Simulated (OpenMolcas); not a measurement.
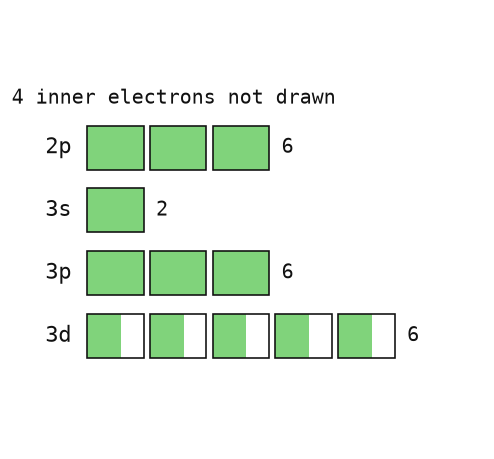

The outer shells of the leading configuration of the lowest level: a box for each of the 2l + 1 orbitals, shaded by the share of the shell that is filled, with the electron count at the right.

# Multiconfigurational calculation for Co³⁺ (part 1 of 2)

System: Co³⁺, among 6 point charges of −2 e at 1.74 Å, octahedron (Oh), whose field is part of the energies.
Method: state-averaged CASSCF, active space 6 electrons in the shell 3d, basis ANO-RCC-VTZP, DKH2 scalar Hamiltonian, spin-orbit coupling by RASSI with atomic mean-field integrals (OpenMolcas).

### Results in brief

```
                                 quantity                                                                 value
                                  outcome                                                             converged
      energy of the lowest spin-free term                                                   −1400.81835 hartree
    energy of the lowest spin-orbit level                                                   −1400.82068 hartree
largest spread among components of a term                                                              0.0 cm⁻¹
                                 hardware  1 thread of Arm Neoverse V1, 24 GiB of memory available, shared host
                                wall time                                                                  27 s
```

### Notes

Without dynamic correlation the splittings between terms come out too large, often by 20 to 50 %. To bear in mind: point charges lack covalency, field too small at true ligand charges; small active space favours high spin, ground spin may be wrong.

### Input file
```
&GATEWAY
Coord
1

Co 0.0 0.0 0.0
Basis=ANO-RCC-VTZP
Group=XYZ
NoMove
AngMom=0.0 0.0 0.0
AMFI
XField
3 Angstrom 0
1.740000 0.000000 0.000000 -2.000000
0.000000 1.740000 0.000000 -2.000000
0.000000 0.000000 1.740000 -2.000000
&SEWARD
&RASSCF
FileOrb=start.orb
Symmetry=1
Spin=5
nActEl=6 0 0
Inactive=3 6
Ras2=5 0
CIRoot=5 5 1
SDav=5
CIMx=300
Iter=120 100
PrWF=0.3
OrbListing=Nothing
MaxOrb=0
SupSym
1
15 4 5 6 7 8 12 13 14 15 16 17 18 19 20 21
0
>>> COPY $Project.JobIph JOB001
&RASSCF
FileOrb=start.orb
Symmetry=1
Spin=3
nActEl=6 0 0
Inactive=3 6
Ras2=5 0
CIRoot=45 45 1
SDav=45
CIMx=300
Iter=120 100
PrWF=0.3
OrbListing=Nothing
MaxOrb=0
SupSym
1
15 4 5 6 7 8 12 13 14 15 16 17 18 19 20 21
0
>>> COPY $Project.JobIph JOB002
&RASSCF
FileOrb=start.orb
Symmetry=1
Spin=1
nActEl=6 0 0
Inactive=3 6
Ras2=5 0
CIRoot=50 50 1
SDav=50
CIMx=300
Iter=120 100
PrWF=0.3
OrbListing=Nothing
MaxOrb=0
SupSym
1
15 4 5 6 7 8 12 13 14 15 16 17 18 19 20 21
0
>>> COPY $Project.JobIph JOB003
&RASSI
NrOfJobIphs=3 5 45 50
1 2 3 4 5
1 2 3 4 5 6 7 8 9 10 11 12 13 14 15 16 17 18 19 20 21 22 23 24 25 26 27
28 29 30 31 32 33 34 35 36 37 38 39 40 41 42 43 44 45
1 2 3 4 5 6 7 8 9 10 11 12 13 14 15 16 17 18 19 20 21 22 23 24 25 26 27
28 29 30 31 32 33 34 35 36 37 38 39 40 41 42 43 44 45 46 47 48 49 50
IphNames
JOB001
JOB002
JOB003
EJob
SpinOrbit
DIPRint=1.0
SOCoupling=1000.0
Subsets=2
Property=9
'ANGMOM' 1 'ANGMOM' 2 'ANGMOM' 3 'MLTPL  1' 1 'MLTPL  1' 2 'MLTPL  1' 3
'AMFI' 1 'AMFI' 2 'AMFI' 3
SOProperty=3
'ANGMOM' 1 'ANGMOM' 2 'ANGMOM' 3
```

The file start.orb holds starting orbitals from an earlier step. A driver script formed the levels outside the program, from RASSI's spin-orbit matrix and the active-space energies, averaged over the components of each term or state.

Command:
```bash
OMP_NUM_THREADS=1 MOLCAS_MEM=1689 MOLCAS_PROJECT=a pymolcas a.inp > a.log  # once for each step of the input, in one work folder
```

### Log (extracts)
```
--- SEWARD ---
Basis set label: CO.ANO-RCC...6S5P3D2F1G.

      Electronic valence basis set:
      ------------------
      Associated Effective Charge  27.000000 au
      Associated Actual Charge     27.000000 au
      Nuclear Model: Point charge

      Shell  nPrim  nBasis  Cartesian Spherical Contaminant
         s      21       6        X
         p      15       5        X
         d      10       3                 X
         f       6       2                 X
         g       4       1                 X
                  Relativistic Douglas-Kroll-Hess integrals:
                    - DKH order of Hamiltonian: 2
                    - DKH order of Properties : 0
                  Atomic mean-field integrals
--- RASSCF ---
Wave function specifications:
      -----------------------------

      Number of closed shell electrons          18
      Number of electrons in active shells       6
      Max number of holes in RAS1 space          0
      Max nr of electrons in RAS3 space          0
      Number of inactive orbitals                9
      Number of active orbitals                  5
      Number of secondary orbitals              45
      Spin quantum number                      2.0
      State symmetry                             1
Orbital specifications:
      -----------------------

      Symmetry species                           1   2
                                                ag  au
      Frozen orbitals                            0   0
      Inactive orbitals                          3   6
      Active orbitals                            5   0
      RAS1 orbitals                              0   0
      RAS2 orbitals                              5   0
      RAS3 orbitals                              0   0
      Secondary orbitals                        22  23
      Deleted orbitals                           0   0
      Number of basis functions                 30  29
      Number of CSFs                             5
      Number of root(s) required                 5
      Iter CI   SX   CI       RASSCF       Energy    max ROT     max BLB   max BLB  Level Ln srch  Step   QN
          iter iter root      energy       change     param      element    value   shift minimum  type update
 Nr of preliminary CI iterations:   1
      Total energies have been shifted. Add                -1000.00 au
        1   1   11    0  -400.48516694    0.00E+00   1.71E-01*   6  14 1  5.11E-01*  0.09   0.00    SX    NO
        2   1   12    0  -400.74864204   -2.63E-01* -6.04E-02    4  10 2  3.41E-01*  0.54   0.00    SX    NO
        3   1   12    0  -400.79582318   -4.72E-02* -2.99E-02    5  11 2 -1.09E-01*  0.33   0.00    SX    NO
        4   1   12    0  -400.80262899   -6.81E-03*  1.64E-02    6  12 2  6.18E-02*  0.43   0.00    SX    NO
        5   1   11    0  -400.80454876   -1.92E-03* -4.54E-03    5  11 2 -3.00E-02*  0.38   0.67    QN   YES
        6   1    9    0  -400.80514808   -5.99E-04*  1.15E-03    6  14 1  7.59E-04*  0.39   1.01    QN   YES
        7   1    8    0  -400.80515149   -3.40E-06*  9.10E-04    8  16 1  2.04E-04*  0.39   1.79    LS   YES
        8   1    8    0  -400.80515231   -8.24E-07* -2.30E-04    5  11 2  2.63E-04*  0.39   1.00    QN   YES
        9   1    8    0  -400.80515245   -1.42E-07*  1.15E-04    8  16 1 -4.50E-05   0.39   1.32    QN   YES
       10   1    6    0  -400.80515247   -1.80E-08* -2.36E-05    6  12 2 -1.97E-05   0.39   1.14    QN   YES
       11   1    5    0  -400.80515247   -7.29E-10   3.16E-06    5  14 2  3.95E-06   0.39   1.13    QN   YES
      Convergence after 11 iterations
       12   1    5    0  -400.80515247   -1.82E-11   3.16E-06    8  16 1  4.62E-07   0.39   1.13    QN   YES
      Natural orbitals and occupation numbers for root  1
      sym 1:   2.000000   1.000000   1.000000   1.000000   1.000000
      Natural orbitals and occupation numbers for root  2
      sym 1:   1.000000   1.000000   1.000000   2.000000   1.000000
      Natural orbitals and occupation numbers for root  3
      sym 1:   1.000000   2.000000   1.000000   1.000000   1.000000
::    RASSCF root number  1 Total energy:  -1400.81835303
::    RASSCF root number  2 Total energy:  -1400.81835303
::    RASSCF root number  3 Total energy:  -1400.81835303
::    RASSCF root number  4 Total energy:  -1400.78535164
::    RASSCF root number  5 Total energy:  -1400.78535164
--- RASSCF ---
Wave function specifications:
      -----------------------------

      Number of closed shell electrons          18
      Number of electrons in active shells       6
      Max number of holes in RAS1 space          0
      Max nr of electrons in RAS3 space          0
      Number of inactive orbitals                9
      Number of active orbitals                  5
      Number of secondary orbitals              45
      Spin quantum number                      1.0
      State symmetry                             1
Orbital specifications:
      -----------------------

      Symmetry species                           1   2
                                                ag  au
      Frozen orbitals                            0   0
      Inactive orbitals                          3   6
      Active orbitals                            5   0
      RAS1 orbitals                              0   0
      RAS2 orbitals                              5   0
      RAS3 orbitals                              0   0
      Secondary orbitals                        22  23
      Deleted orbitals                           0   0
      Number of basis functions                 30  29
      Number of CSFs                            45
      Number of root(s) required                45
      Iter CI   SX   CI       RASSCF       Energy    max ROT     max BLB   max BLB  Level Ln srch  Step   QN
          iter iter root      energy       change     param      element    value   shift minimum  type update
 Nr of preliminary CI iterations:   1
      Total energies have been shifted. Add                -1000.00 au
        1   1   10    0  -400.62696932    0.00E+00   9.00E-03    6  14 1 -2.18E-02*  0.39   0.00    SX    NO
        2   1   12    0  -400.62780706   -8.38E-04*  3.47E-03    4  11 2 -1.96E-02*  0.36   0.00    SX    NO
        3   1   11    0  -400.62797018   -1.63E-04*  3.01E-03    4  11 2  5.41E-03*  0.37   0.00    SX    NO
        4   1   11    0  -400.62801952   -4.93E-05*  1.45E-03    4  11 2 -4.56E-03*  0.36   0.00    SX    NO
        5   1   10    0  -400.62803620   -1.67E-05*  1.22E-03    4  11 2  1.80E-03*  0.37   0.81    QN   YES
        6   1    9    0  -400.62804298   -6.78E-06* -8.75E-04    4  11 2  3.86E-04*  0.36   1.72    LS   YES
        7   1   10    0  -400.62804444   -1.46E-06* -6.30E-04    4  11 2 -6.33E-04*  0.36   1.00    QN   YES
        8   1    8    0  -400.62804518   -7.41E-07*  1.46E-04    4  11 2 -9.63E-05   0.36   1.24    QN   YES
        9   1    5    0  -400.62804521   -3.02E-08* -1.39E-05    4  11 2  7.98E-06   0.36   1.02    QN   YES
       10   1    5    0  -400.62804521   -2.78E-10  -1.10E-05    4  11 2  2.41E-06   0.36   1.68    QN   YES
      Convergence after 10 iterations
       11   1    5    0  -400.62804521   -7.12E-11  -1.10E-05    5  12 2 -7.48E-07   0.36   1.68    QN   YES
      Natural orbitals and occupation numbers for root  1
      sym 1:   0.747413   0.414206   1.322593   1.628451   1.887337
      Natural orbitals and occupation numbers for root  2
      sym 1:   0.358635   1.680095   0.804511   1.886618   1.270141
      Natural orbitals and occupation numbers for root  3
      sym 1:   0.190344   1.824372   0.976300   1.882892   1.126092
::    RASSCF root number  1 Total energy:  -1400.71706529
::    RASSCF root number  2 Total energy:  -1400.71706529
::    RASSCF root number  3 Total energy:  -1400.71706529
::    RASSCF root number  4 Total energy:  -1400.70528316
::    RASSCF root number  5 Total energy:  -1400.70528316
::    RASSCF root number  6 Total energy:  -1400.70528316
::    RASSCF root number  7 Total energy:  -1400.69578862
::    RASSCF root number  8 Total energy:  -1400.69578862
::    RASSCF root number  9 Total energy:  -1400.69578862
::    RASSCF root number 10 Total energy:  -1400.68477551
::    RASSCF root number 11 Total energy:  -1400.68477551
::    RASSCF root number 12 Total energy:  -1400.67911498
::    RASSCF root number 13 Total energy:  -1400.67911497
::    RASSCF root number 14 Total energy:  -1400.67911497
::    RASSCF root number 15 Total energy:  -1400.67878228
::    RASSCF root number 16 Total energy:  -1400.67878228
::    RASSCF root number 17 Total energy:  -1400.67878228
::    RASSCF root number 18 Total energy:  -1400.66377201
::    RASSCF root number 19 Total energy:  -1400.66269086
::    RASSCF root number 20 Total energy:  -1400.66269086
::    RASSCF root number 21 Total energy:  -1400.66269086
::    RASSCF root number 22 Total energy:  -1400.66098608
::    RASSCF root number 23 Total energy:  -1400.66098608
::    RASSCF root number 24 Total energy:  -1400.66098608
::    RASSCF root number 25 Total energy:  -1400.65375344
::    RASSCF root number 26 Total energy:  -1400.65375344
::    RASSCF root number 27 Total energy:  -1400.64278061
::    RASSCF root number 28 Total energy:  -1400.63323487
::    RASSCF root number 29 Total energy:  -1400.63323487
::    RASSCF root number 30 Total energy:  -1400.63323487
--- RASSCF ---
Wave function specifications:
      -----------------------------

      Number of closed shell electrons          18
      Number of electrons in active shells       6
      Max number of holes in RAS1 space          0
      Max nr of electrons in RAS3 space          0
      Number of inactive orbitals                9
      Number of active orbitals                  5
      Number of secondary orbitals              45
      Spin quantum number                      0.0
      State symmetry                             1
Orbital specifications:
      -----------------------

      Symmetry species                           1   2
                                                ag  au
      Frozen orbitals                            0   0
      Inactive orbitals                          3   6
      Active orbitals                            5   0
      RAS1 orbitals                              0   0
      RAS2 orbitals                              5   0
      RAS3 orbitals                              0   0
      Secondary orbitals                        22  23
      Deleted orbitals                           0   0
      Number of basis functions                 30  29
      Number of CSFs                            50
      Number of root(s) required                50
      Iter CI   SX   CI       RASSCF       Energy    max ROT     max BLB   max BLB  Level Ln srch  Step   QN
          iter iter root      energy       change     param      element    value   shift minimum  type update
 Nr of preliminary CI iterations:   1
      Total energies have been shifted. Add                -1000.00 au
        1   1    9    0  -400.54007643    0.00E+00   4.64E-03    5  14 1 -7.53E-03*  0.36   0.00    SX    NO
        2   1   11    0  -400.54032285   -2.46E-04*  2.01E-03    6  12 2 -1.06E-02*  0.34   0.00    SX    NO
        3   1   11    0  -400.54038370   -6.08E-05* -2.05E-03    6  12 2  3.14E-03*  0.35   0.00    SX    NO
        4   1   11    0  -400.54040504   -2.13E-05*  8.59E-04    6  12 2 -2.90E-03*  0.34   0.00    SX    NO
        5   1   10    0  -400.54041301   -7.97E-06* -8.60E-04    6  12 2  1.17E-03*  0.34   0.83    QN   YES
        6   1    8    0  -400.54041665   -3.64E-06*  6.66E-04    6  12 2  2.79E-04*  0.34   1.78    LS   YES
        7   1    9    0  -400.54041752   -8.67E-07*  3.28E-04    6  12 2 -4.16E-04*  0.34   1.00    QN   YES
        8   1    7    0  -400.54041780   -2.84E-07*  4.95E-05    6  12 2 -4.30E-05   0.34   1.16    QN   YES
        9   1    5    0  -400.54041781   -6.46E-09   1.06E-05    6  12 2  4.34E-06   0.34   1.06    QN   YES
      Convergence after  9 iterations
       10   1    5    0  -400.54041781   -2.72E-10   1.06E-05    6  12 2  2.31E-06   0.34   1.06    QN   YES
      Natural orbitals and occupation numbers for root  1
      sym 1:   0.114508   0.114508   1.923661   1.923661   1.923661
      Natural orbitals and occupation numbers for root  2
      sym 1:   0.297255   0.803568   1.948743   1.738119   1.212314
      Natural orbitals and occupation numbers for root  3
      sym 1:   0.273745   1.946382   0.827075   1.186351   1.766447
::    RASSCF root number  1 Total energy:  -1400.68106034
::    RASSCF root number  2 Total energy:  -1400.66321113
::    RASSCF root number  3 Total energy:  -1400.66321113
::    RASSCF root number  4 Total energy:  -1400.66321113
::    RASSCF root number  5 Total energy:  -1400.64549145
::    RASSCF root number  6 Total energy:  -1400.64549145
::    RASSCF root number  7 Total energy:  -1400.64549145
::    RASSCF root number  8 Total energy:  -1400.63469592
::    RASSCF root number  9 Total energy:  -1400.63469592
::    RASSCF root number 10 Total energy:  -1400.63056178
::    RASSCF root number 11 Total energy:  -1400.62300794
::    RASSCF root number 12 Total energy:  -1400.62300794
::    RASSCF root number 13 Total energy:  -1400.62300794
::    RASSCF root number 14 Total energy:  -1400.62241463
::    RASSCF root number 15 Total energy:  -1400.62165204
::    RASSCF root number 16 Total energy:  -1400.62165204
::    RASSCF root number 17 Total energy:  -1400.62165204
::    RASSCF root number 18 Total energy:  -1400.60735702
::    RASSCF root number 19 Total energy:  -1400.60735702
::    RASSCF root number 20 Total energy:  -1400.60056605
::    RASSCF root number 21 Total energy:  -1400.60056605
::    RASSCF root number 22 Total energy:  -1400.60056605
::    RASSCF root number 23 Total energy:  -1400.58744057
::    RASSCF root number 24 Total energy:  -1400.58744056
::    RASSCF root number 25 Total energy:  -1400.58744056
::    RASSCF root number 26 Total energy:  -1400.58051654
::    RASSCF root number 27 Total energy:  -1400.56082999
::    RASSCF root number 28 Total energy:  -1400.56082999
::    RASSCF root number 29 Total energy:  -1400.54618940
::    RASSCF root number 30 Total energy:  -1400.53820991
```

(Continued in part 2.)
